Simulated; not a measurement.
**SiH3O (doublet): RPA-PBE over a scan of the distance Si1–O2, cc-pVDZ**

Aim: run SiH3O (doublet) with these functionals over a scan of the distance Si1–O2, and hold them against the top wave-function level at the same points.

Program: an electronic-structure code, Gaussian basis. Level of theory: cc-pVDZ, all electrons in the functionals, frozen cores in the correlation of double hybrids and RPA. These are calculated values, not measurements.

To be run: RPA-PBE, at 1.341 Å; 1.507 Å; 1.657 Å; 1.792 Å; 2.071 Å; 2.254 Å; 2.695 Å; 3.000 Å; 3.710 Å; 4.466 Å; 5.526 Å.

26 further runs of the same task are left out: 1 for a mislabelled method, 1 for a known fault of the program, 20 that didn't finish, 4 set aside as unsound or not needed.

### 1 The geometry

The geometry derives from a PBE0/def2-TZVP stationary point (not a proven minimum). One bond is set to the value named and the two fragments are kept rigid.

5 atoms, charge 0, spin multiplicity 2.

Atoms are counted from 1 here; the program's logs count them from 0.

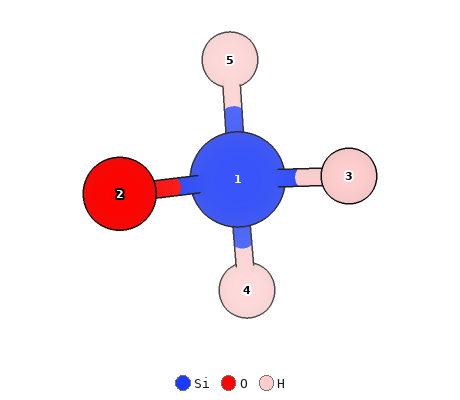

The geometry (silicon blue, oxygen red, hydrogen pink); atoms are numbered from 1 in the order of the file.

No dispersion term is added.

The geometry shown and the zero of energy belong to the point 1.657 Å. The yardstick, UCCSDT(Q), and other wave-function levels (R restricted, U unrestricted, valence and pair active spaces) come from earlier runs.

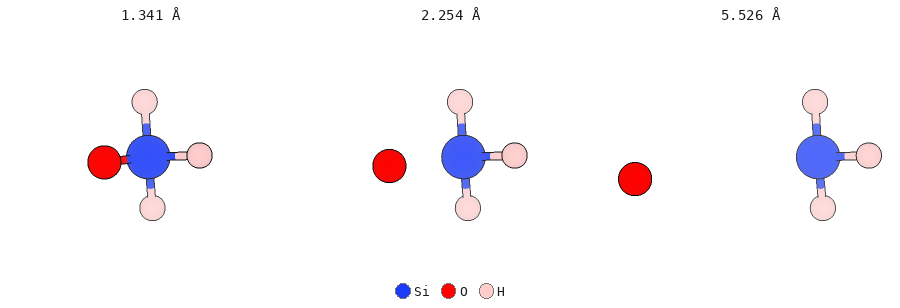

Three points of the scan; sticks are drawn by distance.

### 2 RPA-PBE, 1.341 Å

File in.yaml:

```yaml
crystal:
  periodic: [false, false, false]
  atoms:
    - {symbol: Si, position_ang: [0.002367, 0.000000, 0.425322]}
    - {symbol: O, position_ang: [-0.018685, 0.000001, -0.915512]}
    - {symbol: H, position_ang: [1.474576, -0.000114, 0.675728]}
    - {symbol: H, position_ang: [-0.621874, 1.217950, 1.002618]}
    - {symbol: H, position_ang: [-0.622062, -1.217854, 1.002618]}
basis:
  gaussian: {orbitals: cc-pVDZ}
magnetization: {spin_polarized: true, initial_magnetization: 1}
hamiltonian: {xc: {name: PBE}}
correlation: {method: rpa, electrons: outside_noble_gas}
```

On the command line:

```console
$ dft run in.yaml --threads 1 --pin off --events-out ev --progress --plain --max-ram 2393MiB
```

The program printed:

```text
Functional definition: PBE
  name "PBE"
  cite "Perdew, Burke & Ernzerhof, Phys. Rev. Lett. 77, 3865 (1996) doi:10.1103/PhysRevLett.77.3865"
  parent pbe
  parameter kappa = 0.804
  parameter beta = 0.06672455060314922
  exchange = pbe_x(kappa = kappa, mu = beta*pi^2/3)
  correlation = pbe_c(beta = beta)
441 factors; integrals over basis functions are off by at most 9.3e-4 eV
mean field evaluation 1: about -9952.8907 eV, gradient 4.8e1 eV
mean field evaluation 2: about -9952.8835 eV, gradient 4.8e1 eV
mean field evaluation 4: about -9959.2056 eV, gradient 1.6e1 eV
mean field evaluation 8: about -9962.0059 eV, gradient 3.7e-1 eV
mean field evaluation 16: about -9962.0054 eV, gradient 8.3e-4 eV
mean field evaluation 32: about -9961.6847 eV, gradient 7.2e-1 eV
mean field evaluation 64: about -9944.1568 eV, gradient 1.5e1 eV
mean field evaluation 96: about -9961.9986 eV, gradient 1.8e-1 eV
mean field -9962.00544123 eV, -366.0969474753 hartree, gradient 1.6e-6 eV, S^2 0.753724; 7 other end points of the search recorded, 0 dependent functions left out
6 core orbitals not correlated: weight in the atoms' cores, before any rotation towards them, 1.000 or more for the frozen orbitals, at most 0.000 for the correlated occupied ones
reference -9941.46382000 eV, -365.3420568186 hartree; 7, 6 occupied and 34, 35 virtual orbitals, 441 factors
Total energy: -9954.42129417 eV, -365.8182352115 hartree
```

It took 5.5 s on 1 thread of Arm Neoverse V1, shared host.

From the report: ⟨S²⟩ of the determinant 0.754 (pure doublet: 0.75).

### 3 RPA-PBE, 1.507 Å

File in.yaml:

```yaml
crystal:
  periodic: [false, false, false]
  atoms:
    - {symbol: Si, position_ang: [0.003252, 0.000000, 0.481694]}
    - {symbol: O, position_ang: [-0.020406, 0.000002, -1.025121]}
    - {symbol: H, position_ang: [1.475461, -0.000114, 0.732100]}
    - {symbol: H, position_ang: [-0.620989, 1.217950, 1.058990]}
    - {symbol: H, position_ang: [-0.621177, -1.217854, 1.058990]}
basis:
  gaussian: {orbitals: cc-pVDZ}
magnetization: {spin_polarized: true, initial_magnetization: 1}
hamiltonian: {xc: {name: PBE}}
correlation: {method: rpa, electrons: outside_noble_gas}
```

The command is unchanged.

The program printed:

```text
Functional definition: PBE
  name "PBE"
  cite "Perdew, Burke & Ernzerhof, Phys. Rev. Lett. 77, 3865 (1996) doi:10.1103/PhysRevLett.77.3865"
  parent pbe
  parameter kappa = 0.804
  parameter beta = 0.06672455060314922
  exchange = pbe_x(kappa = kappa, mu = beta*pi^2/3)
  correlation = pbe_c(beta = beta)
438 factors; integrals over basis functions are off by at most 1.0e-3 eV
mean field evaluation 1: about -9957.9893 eV, gradient 4.0e1 eV
mean field evaluation 2: about -9957.9848 eV, gradient 4.0e1 eV
mean field evaluation 4: about -9964.1954 eV, gradient 8.4e0 eV
mean field evaluation 8: about -9964.4975 eV, gradient 3.4e-1 eV
mean field evaluation 16: about -9964.4977 eV, gradient 9.4e-5 eV
mean field evaluation 32: about -9964.2525 eV, gradient 5.9e-1 eV
mean field evaluation 64: about -9936.1644 eV, gradient 2.5e1 eV
mean field evaluation 96: about -9964.4135 eV, gradient 1.3e0 eV
mean field -9964.49765395 eV, -366.1885346034 hartree, gradient 1.3e-6 eV, S^2 0.753481; 7 other end points of the search recorded, 0 dependent functions left out
6 core orbitals not correlated: weight in the atoms' cores, before any rotation towards them, 1.000 or more for the frozen orbitals, at most 0.000 for the correlated occupied ones
reference -9944.15214530 eV, -365.4408509515 hartree; 7, 6 occupied and 34, 35 virtual orbitals, 438 factors
Total energy: -9957.04435063 eV, -365.9146307585 hartree
```

Run time: 5.5 s. Hardware: 1 thread of Arm Neoverse V1, shared host.

From the report: ⟨S²⟩ of the determinant 0.753 (pure doublet: 0.75).

### 4 RPA-PBE, 1.657 Å

File in.yaml:

```yaml
crystal:
  periodic: [false, false, false]
  atoms:
    - {symbol: Si, position_ang: [0.004053, 0.000000, 0.532729]}
    - {symbol: O, position_ang: [-0.021964, 0.000002, -1.124355]}
    - {symbol: H, position_ang: [1.476262, -0.000114, 0.783135]}
    - {symbol: H, position_ang: [-0.620188, 1.217950, 1.110025]}
    - {symbol: H, position_ang: [-0.620376, -1.217854, 1.110025]}
basis:
  gaussian: {orbitals: cc-pVDZ}
magnetization: {spin_polarized: true, initial_magnetization: 1}
hamiltonian: {xc: {name: PBE}}
correlation: {method: rpa, electrons: outside_noble_gas}
```

The command is unchanged.

The program printed:

```text
Functional definition: PBE
  name "PBE"
  cite "Perdew, Burke & Ernzerhof, Phys. Rev. Lett. 77, 3865 (1996) doi:10.1103/PhysRevLett.77.3865"
  parent pbe
  parameter kappa = 0.804
  parameter beta = 0.06672455060314922
  exchange = pbe_x(kappa = kappa, mu = beta*pi^2/3)
  correlation = pbe_c(beta = beta)
439 factors; integrals over basis functions are off by at most 1.1e-3 eV
mean field evaluation 1: about -9961.0060 eV, gradient 3.2e1 eV
mean field evaluation 2: about -9961.0021 eV, gradient 3.2e1 eV
mean field evaluation 4: about -9965.0003 eV, gradient 4.0e0 eV
mean field evaluation 8: about -9965.1109 eV, gradient 2.8e-1 eV
mean field evaluation 16: about -9965.1115 eV, gradient 3.4e-5 eV
mean field evaluation 32: about -9965.0770 eV, gradient 6.3e-1 eV
mean field evaluation 64: about -9954.9922 eV, gradient 1.4e1 eV
mean field -9965.11151560 eV, -366.2110936032 hartree, gradient 5.9e-6 eV, S^2 0.753039; 6 other end points of the search recorded, 0 dependent functions left out
6 core orbitals not correlated: weight in the atoms' cores, before any rotation towards them, 1.000 or more for the frozen orbitals, at most 0.000 for the correlated occupied ones
reference -9944.99538127 eV, -365.4718393019 hartree; 7, 6 occupied and 34, 35 virtual orbitals, 439 factors
Total energy: -9957.76341373 eV, -365.9410558400 hartree
```

Wall time 5.5 s (1 thread of Arm Neoverse V1, shared host).

From the report: ⟨S²⟩ of the determinant 0.753 (pure doublet: 0.75).

### 5 RPA-PBE, 1.792 Å

File in.yaml:

```yaml
crystal:
  periodic: [false, false, false]
  atoms:
    - {symbol: Si, position_ang: [0.004771, 0.000000, 0.578475]}
    - {symbol: O, position_ang: [-0.023360, 0.000002, -1.213304]}
    - {symbol: H, position_ang: [1.476980, -0.000114, 0.828881]}
    - {symbol: H, position_ang: [-0.619470, 1.217950, 1.155771]}
    - {symbol: H, position_ang: [-0.619658, -1.217854, 1.155771]}
basis:
  gaussian: {orbitals: cc-pVDZ}
magnetization: {spin_polarized: true, initial_magnetization: 1}
hamiltonian: {xc: {name: PBE}}
correlation: {method: rpa, electrons: outside_noble_gas}
```

Launched as before.

The program printed:

```text
Functional definition: PBE
  name "PBE"
  cite "Perdew, Burke & Ernzerhof, Phys. Rev. Lett. 77, 3865 (1996) doi:10.1103/PhysRevLett.77.3865"
  parent pbe
  parameter kappa = 0.804
  parameter beta = 0.06672455060314922
  exchange = pbe_x(kappa = kappa, mu = beta*pi^2/3)
  correlation = pbe_c(beta = beta)
440 factors; integrals over basis functions are off by at most 1.1e-3 eV
mean field evaluation 1: about -9962.4022 eV, gradient 2.5e1 eV
mean field evaluation 2: about -9962.3981 eV, gradient 2.5e1 eV
mean field evaluation 4: about -9964.9421 eV, gradient 3.2e0 eV
mean field evaluation 8: about -9965.0509 eV, gradient 4.7e-1 eV
mean field evaluation 16: about -9965.0521 eV, gradient 1.1e-4 eV
mean field evaluation 32: about -9964.9190 eV, gradient 5.4e-1 eV
mean field evaluation 64: about -9956.4539 eV, gradient 1.1e1 eV
mean field -9965.05208507 eV, -366.2089095713 hartree, gradient 2.0e-7 eV, S^2 0.752920; 6 other end points of the search recorded, 0 dependent functions left out
6 core orbitals not correlated: weight in the atoms' cores, before any rotation towards them, 1.000 or more for the frozen orbitals, at most 0.000 for the correlated occupied ones
reference -9945.09000677 eV, -365.4753167247 hartree; 7, 6 occupied and 34, 35 virtual orbitals, 440 factors
Total energy: -9957.78591806 eV, -365.9418828591 hartree
```

Wall time 6 s (1 thread of Arm Neoverse V1, shared host).

From the report: ⟨S²⟩ of the determinant 0.753 (pure doublet: 0.75).

From 1.657 Å: -2.2 kJ/mol.

### 6 RPA-PBE, 2.071 Å

File in.yaml:

```yaml
crystal:
  periodic: [false, false, false]
  atoms:
    - {symbol: Si, position_ang: [0.006259, 0.000000, 0.673220]}
    - {symbol: O, position_ang: [-0.026253, 0.000002, -1.397525]}
    - {symbol: H, position_ang: [1.478468, -0.000114, 0.923626]}
    - {symbol: H, position_ang: [-0.617982, 1.217950, 1.250516]}
    - {symbol: H, position_ang: [-0.618170, -1.217854, 1.250516]}
basis:
  gaussian: {orbitals: cc-pVDZ}
magnetization: {spin_polarized: true, initial_magnetization: 1}
hamiltonian: {xc: {name: PBE}}
correlation: {method: rpa, electrons: outside_noble_gas}
```

Same command.

The program printed:

```text
Functional definition: PBE
  name "PBE"
  cite "Perdew, Burke & Ernzerhof, Phys. Rev. Lett. 77, 3865 (1996) doi:10.1103/PhysRevLett.77.3865"
  parent pbe
  parameter kappa = 0.804
  parameter beta = 0.06672455060314922
  exchange = pbe_x(kappa = kappa, mu = beta*pi^2/3)
  correlation = pbe_c(beta = beta)
440 factors; integrals over basis functions are off by at most 1.2e-3 eV
mean field evaluation 1: about -9962.1557 eV, gradient 2.2e1 eV
mean field evaluation 2: about -9962.1515 eV, gradient 2.2e1 eV
mean field evaluation 4: about -9964.0277 eV, gradient 4.7e0 eV
mean field evaluation 8: about -9964.2276 eV, gradient 4.3e-1 eV
mean field evaluation 16: about -9964.2287 eV, gradient 1.3e-4 eV
mean field evaluation 32: about -9964.1834 eV, gradient 1.4e0 eV
mean field evaluation 64: about -9958.4013 eV, gradient 1.1e1 eV
mean field -9964.22867165 eV, -366.1786496863 hartree, gradient 5.9e-6 eV, S^2 0.754957; 6 other end points of the search recorded, 0 dependent functions left out
6 core orbitals not correlated: weight in the atoms' cores, before any rotation towards them, 1.000 or more for the frozen orbitals, at most 0.000 for the correlated occupied ones
reference -9944.28089736 eV, -365.4455825022 hartree; 7, 6 occupied and 34, 35 virtual orbitals, 440 factors
Total energy: -9957.06452058 eV, -365.9153719906 hartree
```

Wall time 6.5 s (1 thread of Arm Neoverse V1, shared host).

From the report: ⟨S²⟩ of the determinant 0.755 (pure doublet: 0.75).

From 1.657 Å: +67.4 kJ/mol.

### 7 RPA-PBE, 2.254 Å

File in.yaml:

```yaml
crystal:
  periodic: [false, false, false]
  atoms:
    - {symbol: Si, position_ang: [0.007235, -0.000001, 0.735364]}
    - {symbol: O, position_ang: [-0.028150, 0.000002, -1.518358]}
    - {symbol: H, position_ang: [1.479444, -0.000114, 0.985770]}
    - {symbol: H, position_ang: [-0.617006, 1.217950, 1.312660]}
    - {symbol: H, position_ang: [-0.617194, -1.217854, 1.312660]}
basis:
  gaussian: {orbitals: cc-pVDZ}
magnetization: {spin_polarized: true, initial_magnetization: 1}
hamiltonian: {xc: {name: PBE}}
correlation: {method: rpa, electrons: outside_noble_gas}
```

The command is unchanged.

The program printed:

```text
Functional definition: PBE
  name "PBE"
  cite "Perdew, Burke & Ernzerhof, Phys. Rev. Lett. 77, 3865 (1996) doi:10.1103/PhysRevLett.77.3865"
  parent pbe
  parameter kappa = 0.804
  parameter beta = 0.06672455060314922
  exchange = pbe_x(kappa = kappa, mu = beta*pi^2/3)
  correlation = pbe_c(beta = beta)
440 factors; integrals over basis functions are off by at most 1.2e-3 eV
mean field evaluation 1: about -9961.1326 eV, gradient 2.3e1 eV
mean field evaluation 2: about -9961.1292 eV, gradient 2.3e1 eV
mean field evaluation 4: about -9963.3731 eV, gradient 4.0e0 eV
mean field evaluation 8: about -9963.5492 eV, gradient 1.2e-1 eV
mean field evaluation 16: about -9963.5494 eV, gradient 5.1e-5 eV
mean field evaluation 32: about -9963.5010 eV, gradient 5.4e-1 eV
mean field evaluation 64: about -9943.1982 eV, gradient 2.6e1 eV
mean field -9963.54936172 eV, -366.1536855068 hartree, gradient 2.1e-8 eV, S^2 0.760088; 5 other end points of the search recorded, 0 dependent functions left out
6 core orbitals not correlated: weight in the atoms' cores, before any rotation towards them, 1.000 or more for the frozen orbitals, at most 0.000 for the correlated occupied ones
reference -9943.47433931 eV, -365.4159420408 hartree; 7, 6 occupied and 34, 35 virtual orbitals, 440 factors
Total energy: -9956.41917811 eV, -365.8916560923 hartree
```

Run time: 7 s. Hardware: 1 thread of Arm Neoverse V1, shared host.

From the report: ⟨S²⟩ of the determinant 0.760 (pure doublet: 0.75).

From 1.657 Å: +129.7 kJ/mol.

### 8 RPA-PBE, 2.695 Å

File in.yaml:

```yaml
crystal:
  periodic: [false, false, false]
  atoms:
    - {symbol: Si, position_ang: [0.009586, -0.000001, 0.885121]}
    - {symbol: O, position_ang: [-0.032722, 0.000003, -1.809547]}
    - {symbol: H, position_ang: [1.481795, -0.000114, 1.135527]}
    - {symbol: H, position_ang: [-0.614655, 1.217949, 1.462417]}
    - {symbol: H, position_ang: [-0.614843, -1.217855, 1.462417]}
basis:
  gaussian: {orbitals: cc-pVDZ}
magnetization: {spin_polarized: true, initial_magnetization: 1}
hamiltonian: {xc: {name: PBE}}
correlation: {method: rpa, electrons: outside_noble_gas}
```

Same command.

The program printed:

```text
Functional definition: PBE
  name "PBE"
  cite "Perdew, Burke & Ernzerhof, Phys. Rev. Lett. 77, 3865 (1996) doi:10.1103/PhysRevLett.77.3865"
  parent pbe
  parameter kappa = 0.804
  parameter beta = 0.06672455060314922
  exchange = pbe_x(kappa = kappa, mu = beta*pi^2/3)
  correlation = pbe_c(beta = beta)
440 factors; integrals over basis functions are off by at most 1.2e-3 eV
mean field evaluation 1: about -9957.8227 eV, gradient 2.8e1 eV
mean field evaluation 2: about -9957.8185 eV, gradient 2.8e1 eV
mean field evaluation 4: about -9961.5190 eV, gradient 6.7e0 eV
mean field evaluation 8: about -9962.1095 eV, gradient 5.8e-1 eV
mean field evaluation 16: about -9962.1146 eV, gradient 3.2e-4 eV
mean field evaluation 32: about -9957.3334 eV, gradient 5.3e0 eV
mean field evaluation 64: about -9962.0948 eV, gradient 5.4e-1 eV
mean field evaluation 96: about -9961.9401 eV, gradient 6.2e0 eV
mean field evaluation 128: about -9962.1093 eV, gradient 5.0e-1 eV
mean field evaluation 160: about -9962.0936 eV, gradient 1.6e-1 eV
mean field -9962.11455788 eV, -366.1009574382 hartree, gradient 1.9e-8 eV, S^2 0.874141; 13 other end points of the search recorded, 0 dependent functions left out
6 core orbitals not correlated: weight in the atoms' cores, before any rotation towards them, 1.000 or more for the frozen orbitals, at most 0.000 for the correlated occupied ones
reference -9941.93611967 eV, -365.3594135115 hartree; 7, 6 occupied and 34, 35 virtual orbitals, 440 factors
Total energy: -9955.07758932 eV, -365.8423536135 hartree
```

Run time: 15 s. Hardware: 1 thread of Arm Neoverse V1, shared host.

From the report: ⟨S²⟩ of the determinant 0.874 (pure doublet: 0.75).

From 1.657 Å: +259.1 kJ/mol.

### 9 RPA-PBE, 3.000 Å

File in.yaml:

```yaml
crystal:
  periodic: [false, false, false]
  atoms:
    - {symbol: Si, position_ang: [0.011212, -0.000001, 0.988694]}
    - {symbol: O, position_ang: [-0.035884, 0.000003, -2.010936]}
    - {symbol: H, position_ang: [1.483421, -0.000114, 1.239100]}
    - {symbol: H, position_ang: [-0.613029, 1.217949, 1.565990]}
    - {symbol: H, position_ang: [-0.613217, -1.217855, 1.565990]}
basis:
  gaussian: {orbitals: cc-pVDZ}
magnetization: {spin_polarized: true, initial_magnetization: 1}
hamiltonian: {xc: {name: PBE}}
correlation: {method: rpa, electrons: outside_noble_gas}
```

The command is unchanged.

The program printed:

```text
Functional definition: PBE
  name "PBE"
  cite "Perdew, Burke & Ernzerhof, Phys. Rev. Lett. 77, 3865 (1996) doi:10.1103/PhysRevLett.77.3865"
  parent pbe
  parameter kappa = 0.804
  parameter beta = 0.06672455060314922
  exchange = pbe_x(kappa = kappa, mu = beta*pi^2/3)
  correlation = pbe_c(beta = beta)
442 factors; integrals over basis functions are off by at most 1.2e-3 eV
mean field evaluation 1: about -9955.4440 eV, gradient 3.1e1 eV
mean field evaluation 2: about -9955.4380 eV, gradient 3.1e1 eV
mean field evaluation 4: about -9931.9823 eV, gradient 5.7e1 eV
mean field evaluation 8: about -9961.4835 eV, gradient 6.2e-2 eV
mean field evaluation 16: about -9961.4831 eV, gradient 4.0e-7 eV
mean field evaluation 32: about -9961.2324 eV, gradient 3.9e0 eV
mean field evaluation 64: about -9961.4732 eV, gradient 5.5e-1 eV
mean field evaluation 96: about -9961.4782 eV, gradient 4.2e-2 eV
mean field evaluation 128: about -9961.4781 eV, gradient 1.7e-1 eV
mean field evaluation 160: about -9961.4734 eV, gradient 5.3e-4 eV
mean field -9961.48314146 eV, -366.0777533130 hartree, gradient 7.4e-9 eV, S^2 1.169477; 9 other end points of the search recorded, 0 dependent functions left out
6 core orbitals not correlated: weight in the atoms' cores, before any rotation towards them, 1.000 or more for the frozen orbitals, at most 0.000 for the correlated occupied ones
reference -9941.96973306 eV, -365.3606487808 hartree; 7, 6 occupied and 34, 35 virtual orbitals, 442 factors
Total energy: -9954.52861499 eV, -365.8221791789 hartree
```

It took 16 s on 1 thread of Arm Neoverse V1, shared host.

From the report: ⟨S²⟩ of the determinant 1.169 (pure doublet: 0.75).

From 1.657 Å: +312.1 kJ/mol.

### 10 RPA-PBE, 3.710 Å

File in.yaml:

```yaml
crystal:
  periodic: [false, false, false]
  atoms:
    - {symbol: Si, position_ang: [0.014998, -0.000001, 1.229800]}
    - {symbol: O, position_ang: [-0.043244, 0.000003, -2.479743]}
    - {symbol: H, position_ang: [1.487207, -0.000115, 1.480206]}
    - {symbol: H, position_ang: [-0.609243, 1.217949, 1.807096]}
    - {symbol: H, position_ang: [-0.609431, -1.217855, 1.807096]}
basis:
  gaussian: {orbitals: cc-pVDZ}
magnetization: {spin_polarized: true, initial_magnetization: 1}
hamiltonian: {xc: {name: PBE}}
correlation: {method: rpa, electrons: outside_noble_gas}
```

Launched as before.

The program printed:

```text
Functional definition: PBE
  name "PBE"
  cite "Perdew, Burke & Ernzerhof, Phys. Rev. Lett. 77, 3865 (1996) doi:10.1103/PhysRevLett.77.3865"
  parent pbe
  parameter kappa = 0.804
  parameter beta = 0.06672455060314922
  exchange = pbe_x(kappa = kappa, mu = beta*pi^2/3)
  correlation = pbe_c(beta = beta)
441 factors; integrals over basis functions are off by at most 1.2e-3 eV
mean field evaluation 1: about -9951.7713 eV, gradient 3.3e1 eV
mean field evaluation 2: about -9951.7659 eV, gradient 3.3e1 eV
mean field evaluation 4: about -9921.9558 eV, gradient 5.6e1 eV
mean field evaluation 8: about -9960.4800 eV, gradient 4.1e0 eV
mean field evaluation 16: about -9960.8513 eV, gradient 2.0e-5 eV
mean field evaluation 32: about -9960.8513 eV, gradient 5.6e-5 eV
mean field evaluation 64: about -9960.2698 eV, gradient 2.9e-1 eV
mean field evaluation 96: about -9960.8527 eV, gradient 3.1e-4 eV
mean field evaluation 128: about -9960.2200 eV, gradient 3.4e-1 eV
mean field evaluation 160: about -9960.8523 eV, gradient 1.0e-1 eV
mean field evaluation 192: about -9960.8512 eV, gradient 3.2e-2 eV
mean field evaluation 224: about -9849.4431 eV, gradient 6.0e1 eV
mean field -9960.85267565 eV, -366.0545841216 hartree, gradient 7.7e-7 eV, S^2 1.549762; 13 other end points of the search recorded, 0 dependent functions left out
6 core orbitals not correlated: weight in the atoms' cores, before any rotation towards them, 1.000 or more for the frozen orbitals, at most 0.000 for the correlated occupied ones
reference -9942.34115562 eV, -365.3742983082 hartree; 7, 6 occupied and 34, 35 virtual orbitals, 441 factors
Total energy: -9954.12500905 eV, -365.8073469343 hartree
```

It took 23 s on 1 thread of Arm Neoverse V1, shared host.

From the report: ⟨S²⟩ of the determinant 1.550 (pure doublet: 0.75). The determinant is far from a pure spin state, so its energy mixes those of several spin states (harmless only where they are near-degenerate, as at dissociation).

From 1.657 Å: +351.1 kJ/mol.

(Part 1 of 2 ends here.)
